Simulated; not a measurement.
## Debugging a many-body input for LiBH4 (P6_3mc)

What is wrong with this input for LiBH4 (P6_3mc)?

Program: an electronic-structure code. Level of theory: G0W0 on PBE, plane waves, PAW. Results are calculated unless marked as measured.

## (1) Starting point

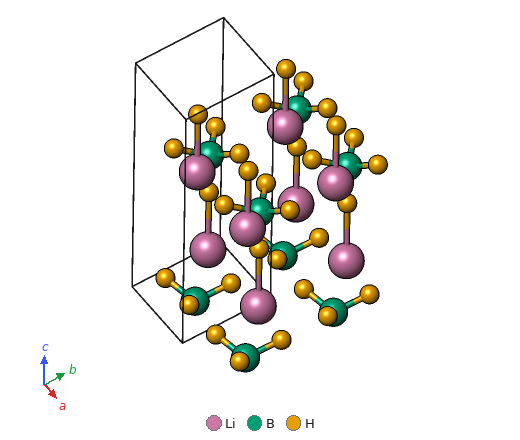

The starting structure, seen slightly off an axis (lithium pink, boron teal, hydrogen orange). 2×2×1 cells are drawn.

The cell and positions are those that the Materials Project relaxed with its own functionals (PBE, PBE+U or r2SCAN), kept fixed. The default PAW set here is soft_2. Its files were made with PBE.

## (2) First try

input.yaml reads:

```yaml
crystal:
  lattice:
    - [4.2027826574, 0.0, 0.0]
    - [-2.1013913287, 3.6397165479, 0.0]
    - [0.0, 0.0, 7.42011763]
  atoms:
    - { symbol: Li, position: [0.33333333, 0.66666667, 0.11395377] }
    - { symbol: Li, position: [0.66666667, 0.33333333, 0.61395377] }
    - { symbol: B, position: [0.33333333, 0.66666667, 0.53559728] }
    - { symbol: B, position: [0.66666667, 0.33333333, 0.03559728] }
    - { symbol: H, position: [0.33333333, 0.66666667, 0.3712784] }
    - { symbol: H, position: [0.66666667, 0.33333333, 0.8712784] }
    - { symbol: H, position: [0.17516141, 0.35032282, 0.59138218] }
    - { symbol: H, position: [0.64967718, 0.82483859, 0.59138218] }
    - { symbol: H, position: [0.17516141, 0.82483859, 0.59138218] }
    - { symbol: H, position: [0.82483859, 0.64967718, 0.09138218] }
    - { symbol: H, position: [0.35032282, 0.17516141, 0.09138218] }
    - { symbol: H, position: [0.82483859, 0.17516141, 0.09138218] }
kpoints:
  mp_grid: { grid: [6, 6, 2] }
hamiltonian:
  xc: pbe
scf:
  occupations: { method: fixed }
gw:
  n_empty_bands: 119
  ecut_chi: 60
  qp_bands: [v4, c4]
  qp_kpoints: band_edges
  screening: { model: hybertsen_louie }
```

The run is started by

```
$ dft run input.yaml --threads 3 --pin off --max-ram 64512MiB --backend cuda --events-out ev --progress --plain --runs-dir out --devices 1 --max-vram 24GiB  # rebuilt from the run's record
```

Numbers of over 12 decimals in the logs are rounded to 6 here.

The log of the run:

```text
Error: YAML parse error: error: line 30 column 23: unknown variant `hybertsen_louie`, expected one of godby_needs, contour_deformation
  --> <input>:30:23
   |
28 |   qp_bands: [v4, c4]
29 |   qp_kpoints: band_edges
30 |   screening: { model: hybertsen_louie }
   |                       ^ unknown variant `hybertsen_louie`, expected one of godby_needs, contour_deformation
```

Elapsed: 0.02 s, on 3 threads of AMD EPYC 7R13 (Zen 3), shared host; peak memory 0.06 GiB.

Q: What is the fault?

The input was rejected at the start.

The program's message: “Error: YAML parse error: error: line 30 column 23: unknown variant `hybertsen_louie`, expected one of godby_needs, contour_deformation”

The fault: unknown screening model. The program knows two models, a plasmon pole and contour deformation.

## (3) A better input

G0W0 replaces the xc potential by the self-energy, built once from these orbitals. Only a window of levels is corrected, while the sums run over the empty bands that the input names.

input.yaml: that of step 2 with these lines changed.

```diff
@@ -25,6 +25,6 @@
 gw:
-  n_empty_bands: 119
-  ecut_chi: 60
+  n_empty_bands: 167
+  ecut_chi: 75.0
   qp_bands: [v4, c4]
   qp_kpoints: band_edges
-  screening: { model: hybertsen_louie }
+  screening: { model: contour_deformation }
```

The log of the run:

```text
GPUs: using 1 of 1 available (devices: 1).
[...]
device memory: the entry about to start is reckoned to put 0.8 GiB on a device that reports 67.6 GiB free (of which the cap on the GPU budget leaves the run 24.0 GiB)
GPU FFT provider: cuFFT
GPU libraries: cuBLAS 13.8.2, cuFFT 12.4.0, cuSOLVER 12.3.4
Crystal: 12 atoms, lattice volume = 113.505 Å³
Basis set: ecut = 420 eV, 2191 PW (Γ)
Bands: 22, of which v1, the nominal top of the filled ones, is band 10 counted from 1 (9 counted from 0)
Symmetry: 12 space group operations
[...]
k-points: 14 of 72
[...]
GPU buffer pool allocated for 45000 grid points (all kernels)
GPU transforms: local potential and band sums: pruned to the plane-wave sphere, on 30×30×50
[...]
SCF iter   1: F=—  HF=-851.887235 eV  |F-HF|=—  |Δ(HF+E_count)|=         —  Δρ=1.71e-3  dr2=3.27e-3  ethr=1.77e-3  ⟨swp⟩=4.8  Hψ=1359  notcnv=0  defer=129
[...]
0     7     -2.9469   -17.1159     2.3618   -12.9830  0.8079    -4.7510    -4.7180  root
     0     8     -2.9469   -17.1159     2.3618   -12.9830  0.8079    -4.7510    -4.7180  root
     0     9     -2.9248   -17.1559     2.3719   -13.0123  0.8079    -4.7294    -4.6964  root
     0    10     -2.9248   -17.1559     2.3719   -13.0123  0.8079    -4.7294    -4.6964  root
     0    11      4.0042    -4.3275    -3.1668    -8.5594  0.8467     5.0786     5.0693  root
     0    12      4.7129    -3.7466    -3.0364    -7.7217  0.8523     5.6587     5.6515  root
     0    13      5.3719    -3.7385    -3.3167    -8.3133  0.8469     6.6437     6.6300  root
     0    14      5.4454    -3.7017    -3.2755    -8.3007  0.8480     6.7841     6.7689  root
[...]
13    11      4.8545    -2.8191    -3.0615    -6.8184  0.8544     5.7998     5.7923  root
    13    12      4.8545    -2.8191    -3.0615    -6.8184  0.8544     5.7998     5.7923  root
    13    13      5.6554    -3.2069    -3.2270    -7.4501  0.8472     6.6810     6.6716  root
    13    14      5.6554    -3.2069    -3.2270    -7.4501  0.8472     6.6810     6.6716  root
[key lines of the parts left out:]
SCF converged after 6 iterations
Free energy (F): -851.888757 eV
Fermi energy:    -2.924752 eV
```

It took 7.7 s on 1 × NVIDIA H100 80GB HBM3 (shared by 3 runs) with 3 threads; peak memory 1.2 GiB.

Numbers from this step:

```yaml
bands_summed: 177
rpa_eps_infinity_on_this_mesh_eigenvalues: 2.148, 2.277, 2.277
plane_waves_in_the_screening_matrix: 149
q_points_in_the_mesh: 72
g0w0_gap_on_the_mesh: 9.501 eV
k_of_the_valence_top: 0, 0, 0
k_of_the_conduction_bottom: 0, -0.5, 0
starting_gap_on_the_mesh: 6.831 eV
z_at_the_valence_top: 0.8079
z_at_the_conduction_bottom: 0.8560
least_direct_g0w0_gap_on_the_computed_points: 9.766 eV
```

The gap on the mesh goes from 6.83 eV to 9.50 eV, a correction of +2.67 eV. Between the two edge states, bare exchange in place of the xc potential would open the gap by 7.98 eV, and correlation takes back 5.31 eV.

## (4) Summary of results

```
first try  : refused after 0.02 s
better run : G0W0 gap on the mesh 9.50 eV (6×6×2 mesh, 167 empty bands, screening to 75 eV)
```

In words: The second run differs in: empty bands, screening cutoff (eV) and frequency model. Bands and cutoff are finite, so the gap is not at the basis limit. The miss can reach some tenths of an eV and take either sign; the mesh is an error of its own. The 6×6×2 mesh is coarse for this cell (its supercell is 15 Å along the shortest edge). The RPA ε∞ on it, from the PBE start, is 2.15 and 2.28; such meshes misread the long-range screening, most where the gap is narrow.

[Paths, hosts, dates, memory and timing lines, banners, echoed tables and standing remarks are left out of the program output.]

[Logs are printed without paths, hosts, clocks, repeated set-up lines and the standing remarks that a program may print on its own settings, such as how far it seeks lower states.]

[Runs of the session that timed out or met a known fault of the program may be left out.]

[Cells called generated may have been cut or substituted from an entry of the Crystallography Open Database or the Materials Project.]

[Hosts, paths, dates, database ids (printed as entryN), source tags and the programs' standing remarks are cut or masked in the printed files.]
